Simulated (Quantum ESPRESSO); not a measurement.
# Bands by layer and vacuum level of bilayer GeS2, part 5 of 7

Aim: the bands that angle-resolved photoemission would see on bilayer GeS2, and the vacuum level.

Quantum ESPRESSO 7.5; DFT, PBEsol, plane waves, ultrasoft GBRV pseudopotentials, scalar-relativistic.

So far. Step 2 (The crystal that the slab is cut from): At this level the gap is 1.04 eV on the k-mesh of the self-consistent run, which can miss the band edges.

## Step 6: Projected DOS and spectra (continued)

The intensity has structure finer than the step of the table below, so its rows give means over 2.5 eV, whole bins alone (the curve runs from -25.4 to 1.47 eV). Peaks (eV: height): S K-beta -1.83: 100.0; S K-beta, E along x -0.63: 106; S K-beta, E along y -1.33: 107; S K-beta, E along z -3.03: 128; S L2,3 -12.43: 100.0.

Shapes are the site's partial DOS without matrix elements, which overweights lines from ligand s bands. The intensity by emission energy less the core level's binding energy, zero at the valence-band maximum; means over each step; 7 of 10 lines; values in % of the unpolarised maximum:

```csv
emission energy less the core level's binding energy (eV),S K-beta,"S K-beta, E along x","S K-beta, E along y","S K-beta, E along z","S L2,3",Ge K-beta valence,"Ge K-beta valence, E along x"
-22.5,0.197,0.192,0.192,0.205,0.170,1.39,1.35
-20.0,0.256,0.248,0.247,0.272,0.302,2.27,2.21
-17.5,0.421,0.389,0.387,0.486,0.842,4.82,4.75
-15.0,1.82,1.37,1.36,2.72,15.6,17.8,17.9
-12.5,2.52,2.21,2.17,3.19,53.1,42.1,37.7
-10.0,4.50,5.57,5.43,2.51,3.44,19.5,16.1
-7.5,14.9,15.8,15.4,13.6,9.04,27.3,22.1
-5.0,44.4,39.6,43.2,50.3,5.45,76.2,78.7
-2.5,94.3,87.8,86.2,109,4.78,65.9,78.0
0.0,46.0,59.9,57.4,20.7,0.492,15.6,19.1
```

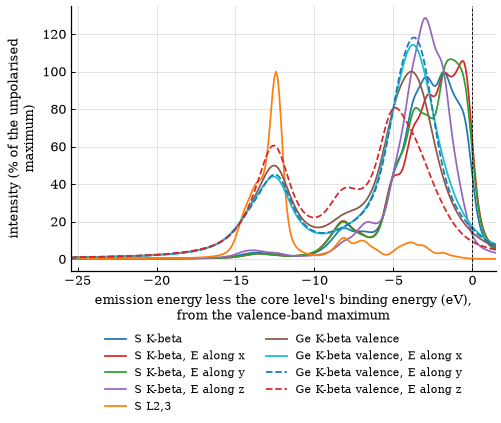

Intensity against emission energy less the core level's binding energy.

The broadened DOS, unweighted empty DOS has structure finer than the step of the table below, so its rows give means over 0.5 eV, whole bins alone (the curve runs from -0.934 to 4.67 eV). Peaks (eV: height): 2.27: 3.75, 4.27: 5.10.

Table of broadened DOS, unweighted empty DOS by E, zero at the valence-band maximum; means over each step:

```csv
E (eV),"broadened DOS, unweighted empty DOS (states/eV/cell)"
0.0,0
0.5,0.00218
1.0,0.156
1.5,1.19
2.0,2.94
2.5,3.27
3.0,1.95
3.5,1.98
4.0,4.22
```

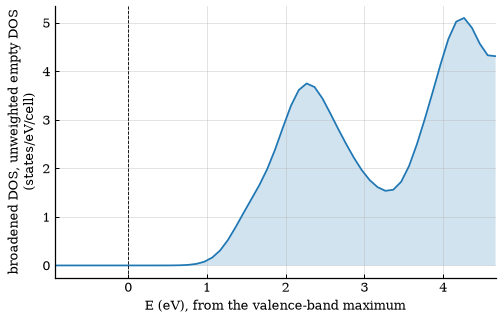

Broadened DOS, unweighted empty DOS, plotted against E.

The spectra weight each projected shell by its atomic cross section (Dirac–Hartree–Slater) and angular factor, for linear light with the analyser at 10° from the polarisation. Broadening, on top of any smearing of the DOS itself: a Gaussian of 0.2 eV and a Lorentzian of 0.05 eV plus 0.03 times the binding energy (full widths). Each atom is damped by exp[−depth/(λ cos θ)], θ = 75° from the normal, λ from the universal curve. Curves are cut 10 eV under the photon energy, above any shell that the free atom's threshold puts out of reach, or at the lower edge of the window: 11.2 eV at 21.2 eV, 25.5 eV at 100 eV, 25.5 eV at 1486.7 eV, 25.5 eV at 2984.3 eV and 25.5 eV at 5950 eV. Dipole terms alone, which is rough above 3 keV; no background, satellites or final-state effects.

Share of each shell in the spectrum's area (%), by photon energy:

```csv
shell,21.2 eV,100 eV,1486.7 eV,2984.3 eV,5950 eV
S 3s,0.0,13.5,21.3,36.7,49.9
S 3p,90.2,31.4,10.0,7.9,4.8
Ge 3d,0.0,53.4,59.1,37.0,17.1
Ge 4s,0.0,1.2,5.5,12.4,22.3
Ge 4p,9.8,0.4,4.1,5.9,5.9
```

Cross sections used, in Mb an electron:

```csv
shell,21.2 eV,100 eV,1486.7 eV,2984.3 eV,5950 eV
S 3s,-,0.12,9.8e-4,2.0e-4,3.4e-5
S 3p,1.1,0.13,2.5e-4,2.7e-5,2.5e-6
Ge 3d,-,0.77,0.0019,1.6e-4,1.0e-5
Ge 4s,0.0022,0.047,7.4e-4,1.9e-4,4.3e-5
Ge 4p,0.73,0.016,3.6e-4,6.3e-5,8.9e-6
```

## Step 7: Bands by layer

The bands are solved at chosen points on the fixed potential, and their plane-wave coefficients give each state's share by layer.

File bands.in:

```
&control
  calculation = 'bands'
  prefix = 'pes'
  outdir = './tmp'
  pseudo_dir = './pp'
  verbosity = 'high'
/
&system
  ibrav = 0
  nat = 6
  ntyp = 2
  ecutwfc = 40.0
  ecutrho = 200.0
  occupations = 'smearing'
  nbnd = 35
  smearing = 'fd'
  degauss = 0.00147
/
&electrons
  conv_thr = 6e-09
  mixing_beta = 0.3
  electron_maxstep = 120
  mixing_mode = 'local-TF'
  diago_full_acc = .true.
/
ATOMIC_SPECIES
S 32.0600 s_pbesol_v1.4.uspp.F.UPF
Ge 72.6300 ge_pbesol_v1.4.uspp.F.UPF
CELL_PARAMETERS angstrom
 3.487349770 0.000000000 0.000000000
 0.000000000 3.487349770 0.000000000
 0.000000000 0.000000000 23.500186470
ATOMIC_POSITIONS crystal
S 0.500000000 0.000000000 0.669466360
Ge 0.500000000 0.500000000 0.609509020
S 0.000000000 0.500000000 0.549498480
S 0.500000000 0.000000000 0.450501520
Ge 0.000000000 0.000000000 0.390490980
S 0.000000000 0.500000000 0.330533640
K_POINTS crystal
48
 0.50000000 0.50000000 0.00000000 1
 0.47500000 0.47500000 0.00000000 1
 0.45000000 0.45000000 0.00000000 1
 0.42500000 0.42500000 0.00000000 1
 0.40000000 0.40000000 0.00000000 1
 0.37500000 0.37500000 0.00000000 1
 ! [... 40 more points ...]
 0.50000000 0.42857143 0.00000000 1
 0.50000000 0.46428571 0.00000000 1
```

Launch:

```
$ OMP_NUM_THREADS=1 mpirun -n 8 pw.x -nk 8 -in bands.in > bands.out
```

The log of the run:

```text
[banner, memory and clock lines left out]
Program PWSCF v.7.5 starts

          URL

     Atomic positions and unit cell read from directory:
     ./tmp/pes.save/

     Message from routine setup:
     using ibrav=0 with symmetry is DISCOURAGED, use correct ibrav instead

     G-vector sticks info

     bravais-lattice index     =            0
     lattice parameter (alat)  =       6.5901  a.u.
     unit-cell volume          =    1928.6744 (a.u.)^3
     number of atoms/cell      =            6
     number of atomic types    =            2
     number of electrons       =        52.00
     number of Kohn-Sham states=           35
     kinetic-energy cutoff     =      40.0000  Ry
     charge density cutoff     =     200.0000  Ry
     Exchange-correlation= SLA  PW   PSX  PSC
                           (   1   4  10   8   0   0   0)

     celldm(1)=   6.590136  celldm(2)=   0.000000  celldm(3)=   0.000000
     celldm(4)=   0.000000  celldm(5)=   0.000000  celldm(6)=   0.000000

     crystal axes: (cart. coord. in units of alat)
               a(1) = (   1.000000   0.000000   0.000000 )
               a(2) = (   0.000000   1.000000   0.000000 )
               a(3) = (   0.000000   0.000000   6.738695 )

     reciprocal axes: (cart. coord. in units 2 pi/alat)
               b(1) = (  1.000000  0.000000  0.000000 )
               b(2) = (  0.000000  1.000000  0.000000 )
               b(3) = (  0.000000  0.000000  0.148397 )

     PseudoPot. # 1 for S  read from file:
     ./pp/s_pbesol_v1.4.uspp.F.UPF
     Pseudo is Ultrasoft + core correction, Zval =  6.0
     Generated by new atomic code, or converted to UPF format
     Using radial grid of  907 points,  6 beta functions with:
                l(1) =   0
                l(2) =   0
                l(3) =   1
                l(4) =   1
                l(5) =   2
                l(6) =   2
     Q(r) pseudized with  8 coefficients,  rinner =    1.300   1.300   1.300
                                                       1.300   1.300

     PseudoPot. # 2 for Ge read from file:
     ./pp/ge_pbesol_v1.4.uspp.F.UPF
     Pseudo is Ultrasoft + core correction, Zval = 14.0
     Generated by new atomic code, or converted to UPF format
     Using radial grid of  873 points,  6 beta functions with:
                l(1) =   0
                l(2) =   0
                l(3) =   1
                l(4) =   1
                l(5) =   2
                l(6) =   2
     Q(r) pseudized with  8 coefficients,  rinner =    1.400   1.400   1.400
                                                       1.400   1.400

     atomic species   valence    mass     pseudopotential
     S                 6.00    32.06000     S ( 1.00)
     Ge               14.00    72.63000     Ge( 1.00)

      8 Sym. Ops., with inversion, found ( 4 have fractional translation)

                                    s                        frac. trans.

      isym =  1     identity

 cryst.   s( 1) = (     1          0          0      )
                  (     0          1          0      )
                  (     0          0          1      )

 cart.    s( 1) = (  1.0000000  0.0000000  0.0000000 )
                  (  0.0000000  1.0000000  0.0000000 )
                  (  0.0000000  0.0000000  1.0000000 )

      isym =  2     180 deg rotation - cart. axis [0,0,1]

 cryst.   s( 2) = (    -1          0          0      )
                  (     0         -1          0      )
                  (     0          0          1      )

 cart.    s( 2) = ( -1.0000000  0.0000000  0.0000000 )
                  (  0.0000000 -1.0000000  0.0000000 )
                  (  0.0000000  0.0000000  1.0000000 )

      isym =  3     180 deg rotation - cart. axis [0,1,0]

 cryst.   s( 3) = (    -1          0          0      )    f =(  0.5000000 )
                  (     0          1          0      )       ( -0.5000000 )
                  (     0          0         -1      )       ( -0.0000000 )

 cart.    s( 3) = ( -1.0000000  0.0000000  0.0000000 )    f =(  0.5000000 )
                  (  0.0000000  1.0000000  0.0000000 )       ( -0.5000000 )
                  (  0.0000000  0.0000000 -1.0000000 )       ( -0.0000000 )

      isym =  4     180 deg rotation - cart. axis [1,0,0]

 cryst.   s( 4) = (     1          0          0      )    f =(  0.5000000 )
                  (     0         -1          0      )       (  0.5000000 )
                  (     0          0         -1      )       ( -0.0000000 )

 cart.    s( 4) = (  1.0000000  0.0000000  0.0000000 )    f =(  0.5000000 )
                  (  0.0000000 -1.0000000  0.0000000 )       (  0.5000000 )
                  (  0.0000000  0.0000000 -1.0000000 )       ( -0.0000000 )

      isym =  5     inversion

 cryst.   s( 5) = (    -1          0          0      )    f =(  0.5000000 )
                  (     0         -1          0      )       (  0.5000000 )
                  (     0          0         -1      )       ( -0.0000000 )

 cart.    s( 5) = ( -1.0000000  0.0000000  0.0000000 )    f =(  0.5000000 )
                  (  0.0000000 -1.0000000  0.0000000 )       (  0.5000000 )
                  (  0.0000000  0.0000000 -1.0000000 )       ( -0.0000000 )

      isym =  6     inv. 180 deg rotation - cart. axis [0,0,1]

 cryst.   s( 6) = (     1          0          0      )    f =(  0.5000000 )
                  (     0          1          0      )       ( -0.5000000 )
                  (     0          0         -1      )       ( -0.0000000 )

 cart.    s( 6) = (  1.0000000  0.0000000  0.0000000 )    f =(  0.5000000 )
                  (  0.0000000  1.0000000  0.0000000 )       ( -0.5000000 )
                  (  0.0000000  0.0000000 -1.0000000 )       ( -0.0000000 )

      isym =  7     inv. 180 deg rotation - cart. axis [0,1,0]

 cryst.   s( 7) = (     1          0          0      )
                  (     0         -1          0      )
                  (     0          0          1      )

 cart.    s( 7) = (  1.0000000  0.0000000  0.0000000 )
                  (  0.0000000 -1.0000000  0.0000000 )
                  (  0.0000000  0.0000000  1.0000000 )

      isym =  8     inv. 180 deg rotation - cart. axis [1,0,0]

 cryst.   s( 8) = (    -1          0          0      )
                  (     0          1          0      )
                  (     0          0          1      )

 cart.    s( 8) = ( -1.0000000  0.0000000  0.0000000 )
                  (  0.0000000  1.0000000  0.0000000 )
                  (  0.0000000  0.0000000  1.0000000 )

   Cartesian axes

     site n.     atom                  positions (alat units)
         1        S      tau(   1) = (   0.5000000   0.0000000   4.5113296  )
         2        Ge     tau(   2) = (   0.5000000   0.5000000   4.1072954  )
[...]
k(    3) = (   0.4500000   0.4500000   0.0000000), wk =   0.0416667
        k(    4) = (   0.4250000   0.4250000   0.0000000), wk =   0.0416667
        k(    5) = (   0.4000000   0.4000000   0.0000000), wk =   0.0416667
        k(    6) = (   0.3750000   0.3750000   0.0000000), wk =   0.0416667
        k(    7) = (   0.3500000   0.3500000   0.0000000), wk =   0.0416667
        k(    8) = (   0.3250000   0.3250000   0.0000000), wk =   0.0416667
        k(    9) = (   0.3000000   0.3000000   0.0000000), wk =   0.0416667
        k(   10) = (   0.2750000   0.2750000   0.0000000), wk =   0.0416667
        k(   11) = (   0.2500000   0.2500000   0.0000000), wk =   0.0416667
        k(   12) = (   0.2250000   0.2250000   0.0000000), wk =   0.0416667
        k(   13) = (   0.2000000   0.2000000   0.0000000), wk =   0.0416667
        k(   14) = (   0.1750000   0.1750000   0.0000000), wk =   0.0416667
        k(   15) = (   0.1500000   0.1500000   0.0000000), wk =   0.0416667
        k(   16) = (   0.1250000   0.1250000   0.0000000), wk =   0.0416667
[...]
cryst. coord.
[...]
k(   41) = (   0.5000000   0.2142857   0.0000000), wk =   0.0416667
        k(   42) = (   0.5000000   0.2500000   0.0000000), wk =   0.0416667
        k(   43) = (   0.5000000   0.2857143   0.0000000), wk =   0.0416667
        k(   44) = (   0.5000000   0.3214286   0.0000000), wk =   0.0416667
        k(   45) = (   0.5000000   0.3571429   0.0000000), wk =   0.0416667
        k(   46) = (   0.5000000   0.3928571   0.0000000), wk =   0.0416667
        k(   47) = (   0.5000000   0.4285714   0.0000000), wk =   0.0416667
        k(   48) = (   0.5000000   0.4642857   0.0000000), wk =   0.0416667

     Dense  grid:    91975 G-vectors     FFT dimensions: (  30,  30, 200)

     Smooth grid:    66019 G-vectors     FFT dimensions: (  30,  30, 180)

     Dynamical RAM for                 wfc:       4.40 MB

     Dynamical RAM for     wfc (w. buffer):       4.40 MB

     Dynamical RAM for           str. fact:       2.81 MB

     Dynamical RAM for           local pot:       0.00 MB

     Dynamical RAM for          nlocal pot:      13.58 MB

     Dynamical RAM for                qrad:       2.27 MB

     Dynamical RAM for          rho,v,vnew:       8.33 MB

     Dynamical RAM for           G-vectors:       5.77 MB

     Dynamical RAM for          h,s,v(r/c):       0.22 MB

     Dynamical RAM for          <psi|beta>:       0.06 MB

     Dynamical RAM for                 psi:       8.80 MB

     Dynamical RAM for                hpsi:       8.80 MB

     Dynamical RAM for                spsi:       8.80 MB

     Dynamical RAM for      wfcinit/wfcrot:       8.83 MB

     Dynamical RAM for           addusdens:      34.56 MB

     The potential is recalculated from file :
     ./tmp/pes.save/charge-density

     negative rho (up, down):  5.691E-05 0.000E+00
     Starting wfcs are   34 randomized atomic wfcs +    1 random wfcs

     Band Structure Calculation
     Davidson diagonalization with overlap

     Computing kpt #:     1  of     6 on this pool

     Computing kpt #:     2  of     6 on this pool

     Computing kpt #:     3  of     6 on this pool

     Computing kpt #:     4  of     6 on this pool

     Computing kpt #:     5  of     6 on this pool

     Computing kpt #:     6  of     6 on this pool

     ethr =  1.15E-11,  avg # of iterations = 70.5

     End of band structure calculation

          k = 0.5000 0.5000 0.0000 (  8236 PWs)   bands (ev):

   -25.5334 -25.5334 -25.5332 -25.5332 -25.4785 -25.4785 -25.4734 -25.4734
   -25.4615 -25.4615 -12.5883 -12.5883 -12.5125 -12.5125  -9.9624  -9.9624
    -5.8008  -5.8008  -3.9594  -3.9594  -3.6408  -3.6408  -3.4686  -3.4686
    -2.3207  -2.3207   1.5199   1.5199   2.2039   2.2039   3.2407   3.2407
     5.8747   5.8747   7.4954

          k = 0.4750 0.4750 0.0000 (  8230 PWs)   bands (ev):

   -25.5333 -25.5332 -25.5332 -25.5331 -25.4786 -25.4786 -25.4737 -25.4737
   -25.4614 -25.4614 -12.6186 -12.6037 -12.5326 -12.5253  -9.9247  -9.9196
    -5.8045  -5.7974  -3.9977  -3.9578  -3.6705  -3.6445  -3.4390  -3.4075
    -2.3121  -2.2943   1.5085   1.5248   2.2387   2.2458   3.2446   3.2621
     5.8740   5.9038   7.4176

          k = 0.4500 0.4500 0.0000 (  8246 PWs)   bands (ev):

   -25.5331 -25.5330 -25.5329 -25.5328 -25.4788 -25.4788 -25.4746 -25.4746
   -25.4611 -25.4611 -12.7189 -12.6794 -12.5575 -12.5468  -9.8175  -9.7987
    -5.8142  -5.7869  -4.0809  -3.9562  -3.7293  -3.6427  -3.3746  -3.2684
    -2.2875  -2.2200   1.4832   1.5469   2.3349   2.3634   3.2561   3.3243
     5.8740   5.9901   7.2555

          k = 0.4250 0.4250 0.0000 (  8248 PWs)   bands (ev):

   -25.5327 -25.5326 -25.5323 -25.5322 -25.4792 -25.4792 -25.4761 -25.4761
   -25.4606 -25.4606 -12.8770 -12.8185 -12.5714 -12.5701  -9.6546  -9.6174
    -5.8259  -5.7688  -4.1702  -3.9713  -3.7759  -3.6293  -3.2938  -3.0954
    -2.2501  -2.1095   1.4610   1.6012   2.4759   2.5419   3.2738   3.4222
     5.8809   6.1308   7.0903

          k = 0.4000 0.4000 0.0000 (  8246 PWs)   bands (ev):

[...]
5.9022   6.3183   6.9587

          k = 0.3750 0.3750 0.0000 (  8210 PWs)   bands (ev):

[...]
5.9454   6.5289   6.8877

          k = 0.3500 0.3500 0.0000 (  8224 PWs)   bands (ev):

[...]
6.0175   6.6671   6.9545

          k = 0.3250 0.3250 0.0000 (  8228 PWs)   bands (ev):

[...]
6.1256   6.6801   6.8964

          k = 0.3000 0.3000 0.0000 (  8225 PWs)   bands (ev):

[...]
6.2730   6.6317   6.6569

          k = 0.2750 0.2750 0.0000 (  8237 PWs)   bands (ev):

[...]
6.1522   6.2292   6.4434

          k = 0.2500 0.2500 0.0000 (  8235 PWs)   bands (ev):

[...]
5.6233   5.6338   6.3320

          k = 0.2250 0.2250 0.0000 (  8259 PWs)   bands (ev):

[...]
5.0478   5.2100   6.1046

          k = 0.2000 0.2000 0.0000 (  8265 PWs)   bands (ev):

[...]
4.5227   5.0223   5.8808

          k = 0.1750 0.1750 0.0000 (  8255 PWs)   bands (ev):

[...]
4.5960   4.9340   5.6744

          k = 0.1500 0.1500 0.0000 (  8265 PWs)   bands (ev):

[...]
4.8467   4.8507   5.4957

          k = 0.1250 0.1250 0.0000 (  8281 PWs)   bands (ev):

[...]
4.7742   5.0756   5.3591

[...]
k = 0.5000 0.2143 0.0000 (  8218 PWs)   bands (ev):

[...]
5.8280   5.8280   6.1287

          k = 0.5000 0.2500 0.0000 (  8218 PWs)   bands (ev):

[...]
6.0444   6.0444   6.4378

          k = 0.5000 0.2857 0.0000 (  8206 PWs)   bands (ev):

[...]
6.0620   6.0620   6.8929

          k = 0.5000 0.3214 0.0000 (  8216 PWs)   bands (ev):

[...]
6.0819   6.0819   7.0583

          k = 0.5000 0.3571 0.0000 (  8206 PWs)   bands (ev):

[...]
6.0755   6.0755   7.0792

          k = 0.5000 0.3929 0.0000 (  8222 PWs)   bands (ev):

[...]
6.0262   6.0262   7.1415

          k = 0.5000 0.4286 0.0000 (  8254 PWs)   bands (ev):

   -25.5334 -25.5334 -25.5325 -25.5325 -25.4788 -25.4788 -25.4746 -25.4746
   -25.4611 -25.4611 -12.6481 -12.6481 -12.6064 -12.6064  -9.8078  -9.8078
    -5.7946  -5.7946  -4.0315  -4.0315  -3.6532  -3.6532  -3.3394  -3.3394
    -2.2629  -2.2629   1.5114   1.5114   2.3862   2.3862   3.2641   3.2641
     5.9550   5.9550   7.2696

          k = 0.5000 0.4643 0.0000 (  8232 PWs)   bands (ev):

   -25.5333 -25.5333 -25.5331 -25.5331 -25.4786 -25.4786 -25.4737 -25.4737
   -25.4614 -25.4614 -12.5951 -12.5951 -12.5463 -12.5463  -9.9213  -9.9213
    -5.8001  -5.8001  -3.9771  -3.9771  -3.6486  -3.6486  -3.4321  -3.4321
    -2.3053  -2.3053   1.5144   1.5144   2.2535   2.2535   3.2459   3.2459
     5.8967   5.8967   7.4190

     XML data file, pseudopotentials, collected wavefunctions

                                        0.00s GPU  (     429 calls)
```

Wall time 73 s (8 MPI ranks of Arm Neoverse N1, shared host).

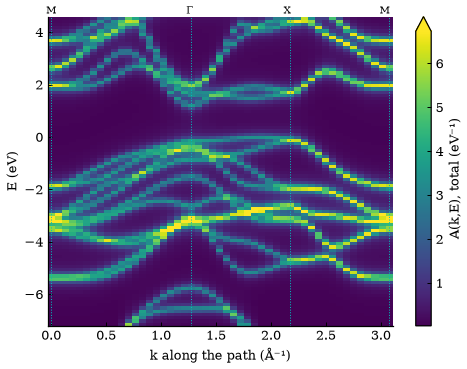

A(k,E), total over k along the path and E. Zero: valence-band maximum.

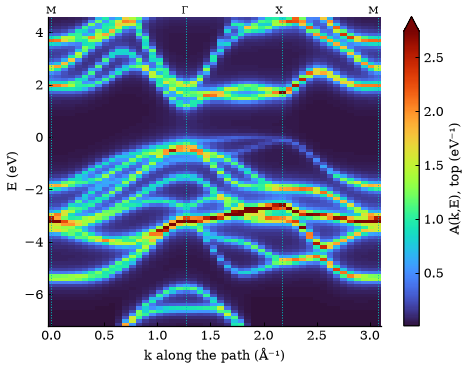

A(k,E), top over k along the path and E. Zero: valence-band maximum.

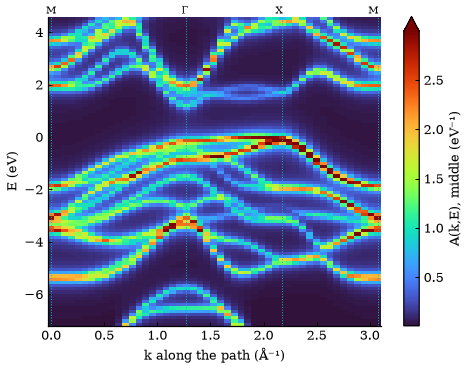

A(k,E), middle over k along the path and E. Zero: valence-band maximum.

Peaks of A(k,E) at the labelled points: for each region the eleven nearest the zero at most, each over 6 % of that point's highest, and the highest may be left out; weight and spread sum the levels within three half widths or 0.3 eV, so near peaks share levels. Peaks of the spectral function, the first 40 of 70 rows:

```csv
point,weight on,E (eV),A (1/eV),weight near the peak,rms spread of levels (eV)
M,total,-5.36,6.416,2,0
M,total,-3.52,7.242,2,0
M,total,-3.2,8.62,4,0.086
M,total,-3.04,8.386,4,0.086
M,total,-1.88,6.486,2,0
M,total,1.96,6.536,2,0
M,total,2.64,6.569,2,0
M,total,3.68,6.462,2,0
M,top,-5.36,1.768,0.551,0
M,top,-3.52,1.966,0.517,0
M,top,-3.2,3.249,1.372,0.084
M,top,-1.88,1.924,0.592,0
M,top,1.96,2.075,0.636,0
M,top,2.64,1.987,0.604,0
M,top,3.68,2.135,0.662,0
M,middle,-5.36,2.88,0.899,0
M,middle,-3.52,3.311,0.967,0
M,middle,-3.04,3.344,1.256,0.076
M,middle,-1.88,2.639,0.815,0
M,middle,1.96,2.386,0.729,0
M,middle,2.64,2.595,0.792,0
M,middle,3.68,2.191,0.677,0
Γ,total,-3.16,8.065,4,0.115
Γ,total,-2.64,3.7,1,0
Γ,total,-1.52,3.403,1,0
Γ,total,-0.84,3.746,1,0
Γ,total,-0.48,4.834,2,0.075
Γ,total,-0.36,5.086,3,0.137
Γ,total,-0.18,4.351,2,0.093
Γ,total,1.22,3.51,1,0
Γ,total,1.64,3.955,2,0.144
Γ,total,1.96,5.661,2,0.045
Γ,top,-3.16,3.06,1.268,0.089
Γ,top,-2.64,1.159,0.313,0
Γ,top,-1.52,1.031,0.305,0
Γ,top,-0.84,0.595,0.123,0
Γ,top,-0.48,1.88,0.838,0.075
Γ,top,-0.36,1.884,0.963,0.113
Γ,top,1.22,1.194,0.341,0
Γ,top,1.64,1.471,0.627,0.14
```

(Part 5 of 7 ends here.)

[Logs are printed without paths, hosts, clocks, repeated set-up lines and the standing remarks that a program may print on its own settings, such as how far it seeks lower states.]

[Hosts, paths, dates, database ids (printed as entryN), source tags and the programs' standing remarks are cut or masked in the printed files.]

[Maps of the electrostatic potential energy from the unnamed code leave out the sawtooth potential of an applied field or a dipole correction, so their vacuum need not be flat; work functions include it.]
